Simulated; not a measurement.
**C3H6Si: a spread of methods and bases**

How do the results and run time of C3H6Si respond when the settings are drawn wide?

Method: the settings change from run to run; program: unnamed code, Gaussian basis.

## 1. The geometry

An earlier PBE0-D4 in a triple-zeta def2 set relaxation fixed the geometry.

SMILES `[SiH3]C1C=C1`, 10 atoms, charge 0, spin multiplicity 1.

Atoms are counted from 1 here; the program's logs count them from 0.

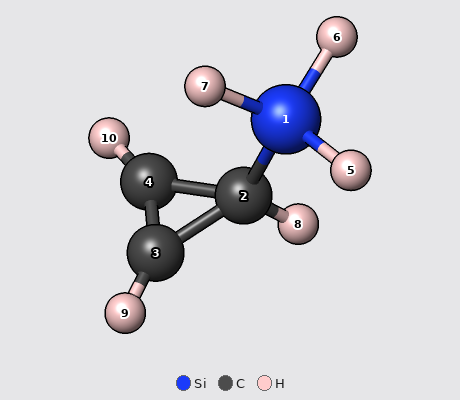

The geometry (silicon blue, carbon dark grey, hydrogen pink); atoms are numbered from 1 in the order of the file.

## 2. r2SCANh/def2-TZVPD

Options: multiplicity 3, coordinates scaled by 0.92, finite nuclei, a point charge of -1.00 e beside it, D4 dispersion.

Input file in.yaml:

```yaml
crystal:
  periodic: [false, false, false]
  atoms:
    - {symbol: Si, position_ang: [-1.054366, 0.539139, -0.612250]}
    - {symbol: C, position_ang: [-0.020408, -0.556921, 0.216861]}
    - {symbol: C, position_ang: [1.362187, -0.539221, 0.042611]}
    - {symbol: C, position_ang: [0.983463, -0.114683, 1.076437]}
    - {symbol: H, position_ang: [-1.479007, 0.016947, -1.807008]}
    - {symbol: H, position_ang: [-2.171235, 0.828858, 0.128797]}
    - {symbol: H, position_ang: [-0.373128, 1.702194, -0.855685]}
    - {symbol: H, position_ang: [-0.435811, -1.449404, 0.431147]}
    - {symbol: H, position_ang: [2.098500, -0.759464, -0.581448]}
    - {symbol: H, position_ang: [1.166256, 0.285543, 1.963297]}
basis:
  gaussian: {orbitals: def2-TZVPD, nuclear_model: gaussian, point_charges: [{charge: -1.00, position_ang: [5.911, -0.603, -0.934]}]}
magnetization: {spin_polarized: true, initial_magnetization: 2}
hamiltonian: {xc: {name: r2SCANh}, dispersion: d4}
output: {forces: true}
```

Command:

```sh
$ dft run in.yaml --threads 2 --pin off --events-out ev --progress --plain --max-ram 4352MiB
```

What it wrote, shortened:

```text
Functional definition: r2SCANh
  name "r2SCANh"
  cite "Bursch, Neugebauer, Ehlert & Grimme, J. Chem. Phys. 156, 134105 (2022) doi:10.1063/5.0086040"
  cite "Furness, Kaplan, Ning, Perdew & Sun, J. Phys. Chem. Lett. 11, 8208 (2020) doi:10.1021/acs.jpclett.0c02405"
  cite "Furness, Kaplan, Ning, Perdew & Sun, J. Phys. Chem. Lett. 11, 9248 (2020) doi:10.1021/acs.jpclett.0c03077"
  parent r2scan
[...]
1103 factors; their error is unknown
[...]
mean field -11075.80909583 eV, -407.0284768187 hartree, gradient 7.9e-5 eV, S^2 2.010174; 0 other end points of the search recorded, 0 dependent functions left out
[...]
reference -11075.80911674 eV, -407.0284775873 hartree; 20, 18 occupied and 188, 190 virtual orbitals, 1103 factors
Total energy: -11075.85956611 eV, -407.0303315674 hartree
Atom 0 at    -1.054366     0.539139    -0.612250 Å, force    -0.208949     1.045799    -0.545737 eV/Å
Atom 1 at    -0.020408    -0.556921     0.216861 Å, force     0.997526    -0.306365     0.550287 eV/Å
Atom 2 at     1.362187    -0.539221     0.042611 Å, force     5.594925    -6.251631   -15.902095 eV/Å
Atom 3 at     0.983463    -0.114683     1.076437 Å, force    -5.945488     6.622962    15.573388 eV/Å
Atom 4 at    -1.479007     0.016947    -1.807008 Å, force    -0.909593    -1.130817    -2.358784 eV/Å
Atom 5 at    -2.171235     0.828858     0.128797 Å, force    -2.312584     0.495953     1.500812 eV/Å
Atom 6 at    -0.373128     1.702194    -0.855685 Å, force     1.314658     2.274237    -0.472166 eV/Å
Atom 7 at    -0.435811    -1.449404     0.431147 Å, force    -1.802236    -3.379353     0.731904 eV/Å
Atom 8 at     2.098500    -0.759464    -0.581448 Å, force     2.850483    -0.923436    -2.580644 eV/Å
Atom 9 at     1.166256     0.285543     1.963297 Å, force     0.503267     1.563420     3.490772 eV/Å
Dipole moment:     0.293116    -0.195077     0.022799 e Å
```

It took 17 s on 2 threads of Arm Neoverse V1, shared host; peak memory 0.6 GiB.

Largest force 17.980 eV/Å, dipole 1.69 D, ⟨S²⟩ 2.010.

## 3. B2GP-PLYP/6-31++G**

Set apart from the defaults: coordinates scaled by 1.12.

Input file in.yaml:

```yaml
crystal:
  periodic: [false, false, false]
  atoms:
    - {symbol: Si, position_ang: [-1.283577, 0.656343, -0.745347]}
    - {symbol: C, position_ang: [-0.024845, -0.677990, 0.264004]}
    - {symbol: C, position_ang: [1.658314, -0.656443, 0.051875]}
    - {symbol: C, position_ang: [1.197259, -0.139614, 1.310445]}
    - {symbol: H, position_ang: [-1.800530, 0.020631, -2.199836]}
    - {symbol: H, position_ang: [-2.643242, 1.009044, 0.156797]}
    - {symbol: H, position_ang: [-0.454243, 2.072237, -1.041703]}
    - {symbol: H, position_ang: [-0.530552, -1.764491, 0.524874]}
    - {symbol: H, position_ang: [2.554696, -0.924565, -0.707850]}
    - {symbol: H, position_ang: [1.419790, 0.347618, 2.390101]}
basis:
  gaussian: {orbitals: "6-31++G**"}
hamiltonian: {xc: {name: B2GP-PLYP}}
output: {forces: true}
```

The command is unchanged.

What it wrote, shortened:

```text
Functional definition: B2GP-PLYP
  name "B2GP-PLYP"
  cite "Karton, Tarnopolsky, Lamère, Schatz & Martin, J. Phys. Chem. A 112, 12868 (2008) doi:10.1021/jp801805p"
  cite "Becke, Phys. Rev. A 38, 3098 (1988) doi:10.1103/PhysRevA.38.3098"
  cite "Lee, Yang & Parr, Phys. Rev. B 37, 785 (1988) doi:10.1103/PhysRevB.37.785"
[...]
1047 factors; integrals over basis functions are off by at most 1.0e-3 eV
[...]
mean field -11064.83040415 eV, -406.6250173412 hartree, gradient 4.7e-6 eV, S^2 0.000000; 0 other end points of the search recorded, 0 dependent functions left out; unrestricted orbitals would lower it
8 core orbitals not correlated: weight in the atoms' cores, before any rotation towards them, 1.000 or more for the frozen orbitals, at most 0.000 for the correlated occupied ones
[...]
Atom 0 at    -1.283577     0.656343    -0.745347 Å, force     0.153553     0.078267     0.026012 eV/Å
Atom 1 at    -0.024845    -0.677990     0.264004 Å, force     1.751975    -0.290116     0.759985 eV/Å
Atom 2 at     1.658314    -0.656443     0.051875 Å, force    -2.357968     1.412638     3.514657 eV/Å
Atom 3 at     1.197259    -0.139614     1.310445 Å, force     0.429658    -1.713517    -4.097876 eV/Å
Atom 4 at    -1.800530     0.020631    -2.199836 Å, force     0.786132     0.890467     2.143198 eV/Å
Atom 5 at    -2.643242     1.009044     0.156797 Å, force     2.011598    -0.548489    -1.286662 eV/Å
Atom 6 at    -0.454243     2.072237    -1.041703 Å, force    -1.204019    -2.105784     0.450620 eV/Å
Atom 7 at    -0.530552    -1.764491     0.524874 Å, force     1.444714     2.880326    -0.653059 eV/Å
Atom 8 at     2.554696    -0.924565    -0.707850 Å, force    -2.472061     0.778800     2.203546 eV/Å
Atom 9 at     1.419790     0.347618     2.390101 Å, force    -0.543582    -1.382591    -3.060422 eV/Å
Dipole moment:     0.194908    -0.060786     0.096136 e Å
```

It took 8 s on 2 threads of Arm Neoverse V1, shared host.

Largest force 4.462 eV/Å, dipole 1.08 D.

## 4. B97M-V/x2c-TZVPPall

Set apart from the defaults: high accuracy.

Input file in.yaml:

```yaml
crystal:
  periodic: [false, false, false]
  atoms:
    - {symbol: Si, position_ang: [-1.146050, 0.586020, -0.665489]}
    - {symbol: C, position_ang: [-0.022183, -0.605349, 0.235718]}
    - {symbol: C, position_ang: [1.480638, -0.586110, 0.046317]}
    - {symbol: C, position_ang: [1.068981, -0.124656, 1.170040]}
    - {symbol: H, position_ang: [-1.607616, 0.018420, -1.964140]}
    - {symbol: H, position_ang: [-2.360038, 0.900932, 0.139997]}
    - {symbol: H, position_ang: [-0.405574, 1.850211, -0.930092]}
    - {symbol: H, position_ang: [-0.473707, -1.575439, 0.468638]}
    - {symbol: H, position_ang: [2.280979, -0.825504, -0.632009]}
    - {symbol: H, position_ang: [1.267670, 0.310373, 2.134018]}
basis:
  gaussian: {orbitals: x2c-TZVPPall}
hamiltonian: {xc: {name: B97M-V}}
accuracy: high
output: {forces: true}
```

Same command.

What it wrote, shortened:

```text
Functional definition: B97M-V
  name "B97M-V"
  cite "Mardirossian & Head-Gordon, J. Chem. Phys. 142, 074111 (2015) doi:10.1063/1.4907719"
  cite "Becke, J. Chem. Phys. 107, 8554 (1997) doi:10.1063/1.475007"
  cite "Vydrov & Van Voorhis, J. Chem. Phys. 133, 244103 (2010) doi:10.1063/1.3521275"
  # Of w^i u^j: cxij and so on, Table III.
[...]
  gx(w, u) = cx00 + cx01*u + cx02*u^2 + (cx10 + cx11*u)*w
  gss(w, u) = css00 + css02*u^2 + css10*w + (css32*w^3 + css42*w^4)*u^2
  gos(w, u) = cos00 + cos01*u + cos03*u^3 + cos10*w + cos32*w^3*u^2
[...]
      + integral(e_c_pw_mod_opposite_spin*gos(b97_w_opposite, b97_u_opposite)) + vv10(b, c)
3786 factors; integrals over basis functions are off by at most 4.8e-9 eV
[...]
mean field -11100.58568650 eV, -407.9389997317 hartree, gradient 6.4e-8 eV, S^2 0.000000; 0 other end points of the search recorded, 0 dependent functions left out
[...]
Relativity: scalar
Atom 0 at    -1.146050     0.586020    -0.665489 Å, force     0.041845    -0.061717     0.041989 eV/Å
Atom 1 at    -0.022183    -0.605349     0.235718 Å, force    -0.057578    -0.040096    -0.005482 eV/Å
Atom 2 at     1.480638    -0.586110     0.046317 Å, force     0.097378     0.012462    -0.007643 eV/Å
Atom 3 at     1.068981    -0.124656     1.170040 Å, force     0.074862     0.036350     0.049981 eV/Å
Atom 4 at    -1.607616     0.018420    -1.964140 Å, force     0.011056     0.041649     0.058200 eV/Å
Atom 5 at    -2.360038     0.900932     0.139997 Å, force     0.049177    -0.005139    -0.052099 eV/Å
Atom 6 at    -0.405574     1.850211    -0.930092 Å, force    -0.039700    -0.061445     0.011326 eV/Å
Atom 7 at    -0.473707    -1.575439     0.468638 Å, force     0.050562     0.130801    -0.034509 eV/Å
Atom 8 at     2.280979    -0.825504    -0.632009 Å, force    -0.176499     0.043584     0.140136 eV/Å
Atom 9 at     1.267670     0.310373     2.134018 Å, force    -0.051103    -0.096448    -0.201898 eV/Å
Dipole moment:     0.271587    -0.122085     0.149426 e Å
```

Wall time 71 s (2 threads of Arm Neoverse V1, shared host); peak memory 1.4 GiB.

Largest force 0.230 eV/Å, dipole 1.60 D.

## 5. SVWN5/STO-3G

Options: a point charge of -1.00 e beside it.

in.yaml, as its differences from that of step 4:

```diff
@@ -14,5 +14,3 @@
 basis:
-  gaussian: {orbitals: x2c-TZVPPall}
-hamiltonian: {xc: {name: B97M-V}}
-accuracy: high
-output: {forces: true}
+  gaussian: {orbitals: STO-3G, point_charges: [{charge: -1.00, position_ang: [4.832, -0.895, 0.221]}]}
+hamiltonian: {xc: {name: SVWN5}}
```

Launched as before.

What it wrote:

```text
Functional definition: SVWN5
  name "SVWN5"
  cite "Dirac, Proc. Camb. Phil. Soc. 26, 376 (1930) doi:10.1017/S0305004100016108"
  cite "Slater, Phys. Rev. 81, 385 (1951) doi:10.1103/PhysRev.81.385"
  cite "Vosko, Wilk & Nusair, Can. J. Phys. 58, 1200 (1980) doi:10.1139/p80-159"
  exchange = slater_x
  correlation = vwn5_c
382 factors; integrals over basis functions are off by at most 4.7e-5 eV
mean field evaluation 1: about -10890.0231 eV, gradient 1.7e1 eV
mean field evaluation 2: about -10889.5159 eV, gradient 2.1e1 eV
mean field evaluation 4: about -10890.8782 eV, gradient 1.6e0 eV
mean field evaluation 8: about -10890.7592 eV, gradient 3.7e-2 eV
mean field -10890.75923687 eV, -400.2280199332 hartree, gradient 6.1e-5 eV, S^2 0.000000; 0 other end points of the search recorded, 0 dependent functions left out
reference -10890.75925918 eV, -400.2280207532 hartree; 19, 19 occupied and 11, 11 virtual orbitals, 382 factors
Total energy: -10890.75925918 eV, -400.2280207532 hartree
```

It took 0.4 s on 2 threads of Arm Neoverse V1, shared host.

(Continued in part 2 of 2.)
